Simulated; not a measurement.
# O_i (4-fold void) (0) in a 80-atom cell of In2O3 (R-3c), part 2 of 2

Aim: the structure, spin and electronic states of O_i (4-fold void) in In2O3 (R-3c) with charge 0. The model is a cell of 80 host atoms with 1 O put in.

Plane-wave PAW DFT, r2SCAN; relaxation and single points of a defect supercell.

So far: Set-up; Relaxing the atoms, r2SCAN.

**2. Relaxing the atoms, r2SCAN (continued)**

Level of this step: plane-wave PAW DFT, r2SCAN; relaxation of all atoms of a defect supercell; PAW set soft_1.

Relaxation path:

```
step  energy less that of the first step (eV)  largest force component (eV/Å)
   1                                   0.0000                          5.0904
   2                                  -2.6971                          1.9874
   3                                  -3.7093                          1.8993
   4                                  -4.2960                          1.1648
   5                                  -4.6026                          0.6874
   6                                  -4.7244                          0.2117
   7                                  -4.7475                          0.1364
   8                                  -4.7975                          1.0165
   9                                  -4.8950                          1.0838
  10                                  -5.1027                          0.1931
  11                                  -5.1083                          0.0588
  12                                  -5.1088                          0.0152
```

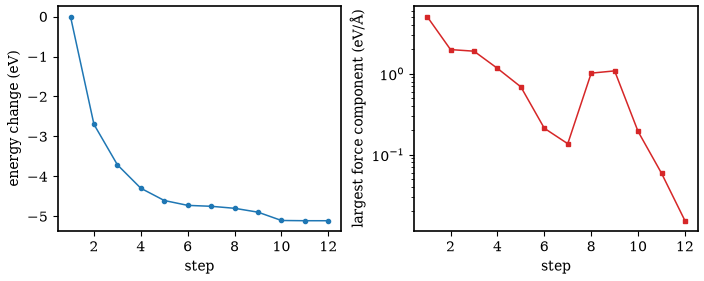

Energy and largest force along the relaxation.

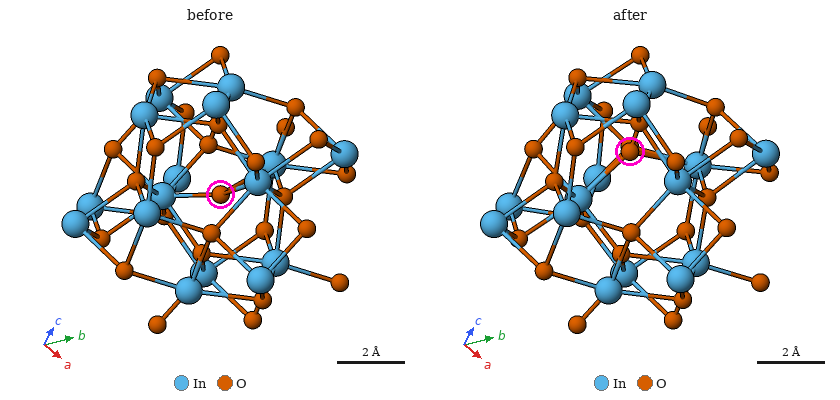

Before and after: the atoms that start within 5 Å of the centre. O81, which moves most, is ringed if it is among them.

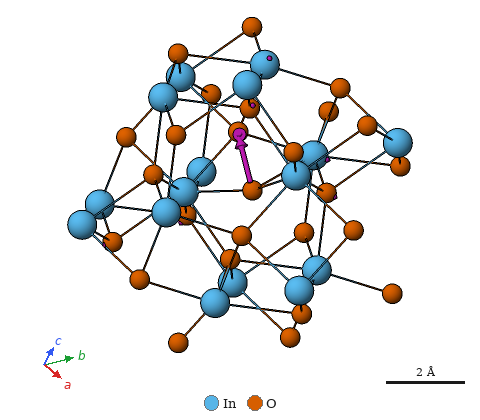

Displacements in the relaxation from the typed sites near the centre, scaled, the mean shift taken out; the longest in the cell stands for 1.37 Å.

The atoms that moved most (Å, from the sites as typed, ahead of the random displacement, the mean shift of all atoms taken out):

```
atom      dx      dy      dz  length
 O81  -0.955  -0.910  -0.382   1.373
  O5  -0.379   0.407  -0.516   0.758
 In3   0.139   0.014  -0.071   0.157
In24  -0.037   0.116   0.095   0.155
  O9  -0.005   0.082   0.072   0.109
 O20   0.093   0.025  -0.048   0.107
 O10   0.010  -0.040   0.081   0.091
In42  -0.006  -0.044   0.077   0.089
```

The largest force component ends at 0.0152 eV/Å, within the tolerance of 0.02 eV/Å. The energy fell by 5.11 eV, counted from the randomly displaced start.

Neighbours of O81 at the end:

```
atom  distance (Å)
  O5         1.506
 In3         2.142
In42         2.209
In24         2.494
 O10         2.544
 O56         2.780
  O9         2.799
In41         2.881
 O68         2.918
  O7         2.935
```

Among the atoms that came to bonding distance: O5–O81 1.51 Å (from 1.93).

**3. Single point**

The relaxed structure is kept and the sampling changed to a 2×2×2 shifted mesh. This run also reports how far each state near the gap is spread.

The sampling is now a 2×2×2 shifted mesh.

File q0.point/input.yaml:

```yaml
crystal:
  checkpoint: "../q0.relax.run"
  host: checkpoint
basis:
  ecutwfc: 500
  xc_grid: 2
hamiltonian:
  xc: r2scan
  pseudopotentials: { kind: paw, paw: { folder: soft_1 } }
kpoints:
  mp_grid: { grid: [2, 2, 2], shift: [0.5, 0.5, 0.5] }
scf:
  occupations: { method: fermi_dirac, width: 0.01 }
  max_iter: 100
output:
  forces: true
  eigenvalues: true
  charged_corrections:
    epsilon: [5.22, 5.22, 4.98]
    static_epsilon: [12.14, 12.14, 15.15]
    defect_position: [0.232823, 0.310221, 0.176441]
  eigenstates: { localisation: true }
  populations: true
  band_densities: [{ bands: [v1, v1] }, { bands: [c1, c1] }]
  write_density: true
  write_potential: true
  volumetric_format: npy
  elf: true
checkpoint:
  read: "../q0.relax.run"
  write: "../q0.point.run"
  compress: false
  write_wavefunctions: false
  write_every: 100000
```

Started as:

```sh
> dft run input.yaml --threads 10 --pin off --max-ram 37683MiB --backend cuda --events-out ev --progress --plain --runs-dir out
```

Numbers of over 12 decimals in the logs are rounded to 6 here.

Log:

```text
[...]
crystal.checkpoint: the structure is that of <dir>, a `relax` run, at its step 12: its result, under r2scan at a charge of 0 e; 81 atoms read, 0 with a starting moment; crystal.structure_sha256 for this input is
[...]
GPU FFT provider: cuFFT
GPU libraries: cuBLAS 13.8.2, cuFFT 12.4.0, cuSOLVER 12.3.4
Crystal: 81 atoms, lattice volume = 1020.616 Å³
Basis set: ecut = 500 eV, 25859 PW (Γ), exchange–correlation on 180×180×180 points (8 copies of the dense FFT grid, shifted against one another)
Bands: 436, of which v1, the nominal top of the filled ones, is band 355 counted from 1 (354 counted from 0)
Symmetry: 1 space group operations
[...]
k-points: 4 of 8 (time reversal used)
[...]
Stability of the state it starts from, as read at its close in the unpolarized treatment: not read negative (Ritz values of 1 − χ₀K, real part plus size of imaginary part, from 0.99 to 1.2, by its mixing steps under no symmetry)
[...]
GPU buffer pool allocated for 729000 grid points (all kernels)
[...]
SCF iter   6: F=-207457.669701 eV  HF=-207457.669701 eV  |F-HF|=2.05e-8  |Δ(HF+E_count)|=   1.11e-7  Δρ=2.52e-6  dr2=5.28e-8  dr2_τ=5.12e-9  ethr=1.41e-11  ⟨swp⟩=6.0  Hψ=10647  notcnv=0
SCF 1 converged in 6 iterations: F = -207457.669701 eV  dr2 = 5.28e-8
[...]
SCF converged after 6 iterations
Free energy (F): -207457.669701 eV
[...]
Internal energy: -207457.669701 eV  (E = F + TS)
E sigma→0 (E₀):  -207457.669701 eV
Fermi energy:    9.941699 eV
[...]
--- Forces (eV/Å), atoms counted from 1 ---
  atom   1  In     0.00000480     0.00563231     0.00188223
  atom   2  In    -0.00081696     0.00406930     0.00382436
  atom   3  In    -0.02330058     0.00274486    -0.00448390
  [... 1 atom left out ...]
  atom   5  O      0.00306573    -0.00478108    -0.03172163
  atom   6  O     -0.00229852     0.01993067     0.00780511
  atom   7  O      0.02420808     0.00015636     0.00579637
  atom   8  O      0.01400883     0.01790917     0.00412654
  atom   9  O     -0.01762541    -0.00070297    -0.00110603
  [... 2 atoms left out ...]
  atom  12  In    -0.00372546    -0.00799524    -0.00253221
  [... 11 atoms left out ...]
  atom  24  In     0.00271813    -0.01326906    -0.01307106
  [... 56 atoms left out ...]
  atom  81  O      0.00557494    -0.00835884     0.03556538
  max |Σ_I F_I| component: 1.16e-3 eV/Å
--- Band table (eV) ---
[...]
[... further k-points left out ...]
--- Löwdin populations: 81 sites ---
  site symbol       q [e]
     0     In     11.7357
     1     In     11.7403
     2     In     11.7168
  [... 1 atom left out ...]
     4      O      6.4344
     5      O      6.7872
     6      O      6.7893
     7      O      6.7840
     8      O      6.7803
  [... 2 atoms left out ...]
    11     In     11.7395
  [... 11 atoms left out ...]
    23     In     11.7166
  [... 56 atoms left out ...]
    80      O      6.4347
  spilling = 0.003695 (of n_electrons = 710.000000)
--- Band densities, each state counted as filled ---
  window                                       electrons  max residual (eV)  cut levels
  bands: [v1, v1]                               2.000000             2.0e-9           0
  bands: [c1, c1]                               2.000000             4.8e-5           0
```

Elapsed: 7.6 s, on 1 × NVIDIA H100 80GB HBM3 with 10 threads of AMD EPYC 7R13 (Zen 3), shared host; peak memory 2.7 GiB.

The column dr2 measures how far the density is from self-consistency, as an energy; F and HF (Harris–Foulkes) agree once it is small.

Under r2SCAN at a 2×2×2 shifted mesh the largest force component on this structure is 0.04 eV/Å.

From eigenstates.tsv, first k-point; energies on the run's zero. The participation number counts the atoms that a state is spread over, of 81; bands count from 0.

```
spin  band  energy (eV)  occupation  participation  largest share on  share
both   349        8.496        2.00           42.7               O57   0.05
both   350        8.518        2.00           36.3               O19   0.05
both   351        8.528        2.00           43.6               O28   0.04
both   352        8.536        2.00           36.6               O66   0.06
both   353        8.861        2.00            5.6                O5   0.29
both   354        9.010        2.00            4.9                O5   0.31
both   355       10.853        0.00           80.1              In42   0.01
both   356       12.646        0.00           80.2              In42   0.02
both   357       13.663        0.00           12.3                O5   0.19
both   358       13.923        0.00           70.5              In42   0.03
both   359       13.967        0.00           74.9              In23   0.02
```

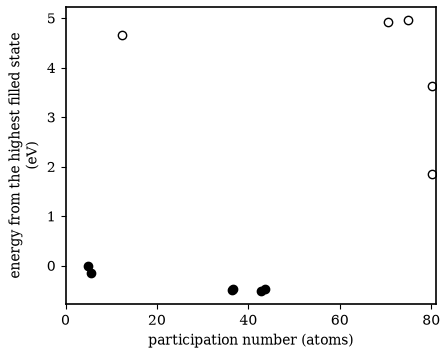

States next to the filling edge at the first k-point: energy against spread. Filled marks are occupied, open marks empty.

Under r2SCAN at the first k-point of a 2×2×2 shifted mesh, the highest filled state is spread over 5 of 81 atoms, and the lowest empty one, 1.84 eV above it, is spread over 80 of 81 atoms.

Löwdin populations of the atoms near the centre, and their excess over far atoms of the same element, which can also hold differences between inequivalent host sites (the log counts sites from 0):

```
atom  distance from the centre (Å)  electrons  excess
 O81                          1.37      6.435  -0.351
  O6                          1.98      6.787   0.002
 In3                          2.02     11.717  -0.023
  O9                          2.04      6.780  -0.005
  O5                          2.40      6.434  -0.351
 In1                          2.47     11.736  -0.004
In24                          2.61     11.717  -0.024
In12                          2.72     11.740  -0.001
```

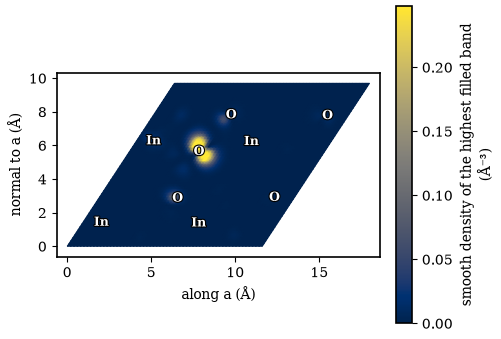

Smooth density of the highest filled band in the ac plane at fractional y = 0.310, through the centre, with atoms of In and O within 0.45 Å of it.

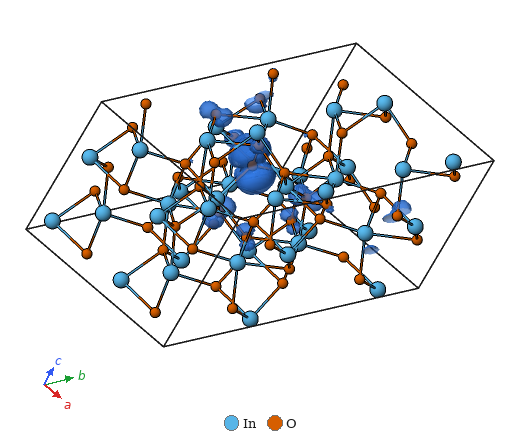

Surface of smooth density of the highest filled band = 0.023 Å⁻³, which holds about 70 % of the integral of its size.

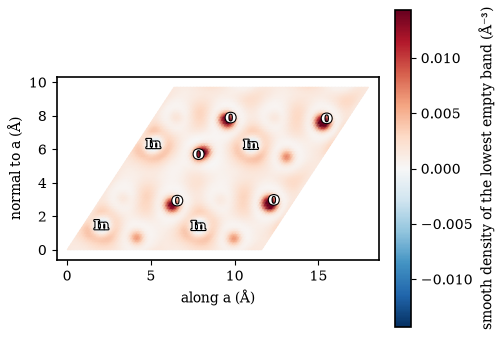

Smooth density of the lowest empty band in the ac plane at fractional y = 0.310, through the centre, with atoms of In and O within 0.45 Å of it.

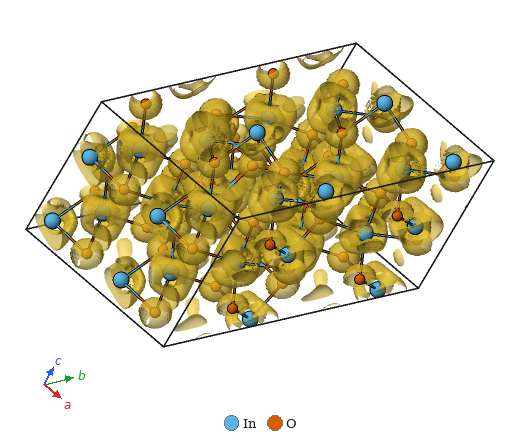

Surfaces of smooth density of the lowest empty band = ±0.0027 Å⁻³, which hold about 50 % of the integral of its size. The two colours are the two signs.

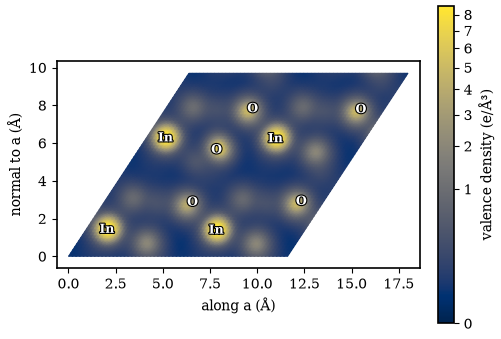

Valence density in the ac plane at fractional y = 0.310, through the centre, with atoms of In and O within 0.45 Å of it. It is the smooth field of the valence electrons, not physical close to the nuclei. The colour scale is stretched toward low values.

From the caveats of place-levels on the r2SCAN run of this state at a 2×2×2 shifted mesh, each cut to its opening words:

- charge 0: its displacements don't fall off away from the defect: farther atoms stand 0.017 Å off the host's places

**4. Outcome**

| Property | Result |
| --- | --- |
| charge | 0 |
| total moment | none, the run has no spin polarisation |
| energy gained in the first finished relaxation of this state as set up | 5.11 eV, from the start as set up |
| largest displacement from the places given at the start | 1.37 Å |
| neighbours of O81 | O 1.51, In 2.14, In 2.21, In 2.49, O 2.54, O 2.78, O 2.80 Å |
| highest filled state at the first k-point | spread over 5 of 81 atoms |
| lowest empty state at the first k-point | 1.84 eV above it, spread over 80 of 81 atoms |

What this shows: At charge 0 the cell relaxes by 5.11 eV from its start (a figure that depends in part on that start) in its first finished relaxation; after the last one (r2SCAN) atoms stand up to 1.37 Å from the places given at the start; at the first k-point the highest filled state is spread over 5 of 81 atoms and the lowest empty one lies 1.84 eV above it. place-levels (r2SCAN) holds charge 0 at 0 μB (lowest) and 2 μB (1.33 eV over the lowest), and puts (+1/0) at 0.40 eV and (0/−1) at 2.30 eV (no change of the lowest state) above the valence top, with a gap of 1.80 eV. The energy fell by 5.109 eV from the randomly displaced start; against the sites as typed, O81 ends farthest off, by 1.37 Å, once the mean shift is taken out. O81 ends 1.37 Å from where it was put, so the defect's name tells the start alone. What this leaves open: r2SCAN makes the gap too small and tends to spread out bound carriers; spin–orbit coupling, which can matter with heavy atoms, is left out.

[Logs are printed without paths, hosts, clocks, repeated set-up lines and the standing remarks that a program may print on its own settings, such as how far it seeks lower states.]

[Hosts, paths, dates, database ids (printed as entryN), source tags and the programs' standing remarks are cut or masked in the printed files.]

[A defect's name tells the site on which it was built; relaxed atoms can leave that site.]

[For some hosts the program warned that the k-mesh of the response run may be too coarse for force constants and the static dielectric constant; such warnings are not shown here.]
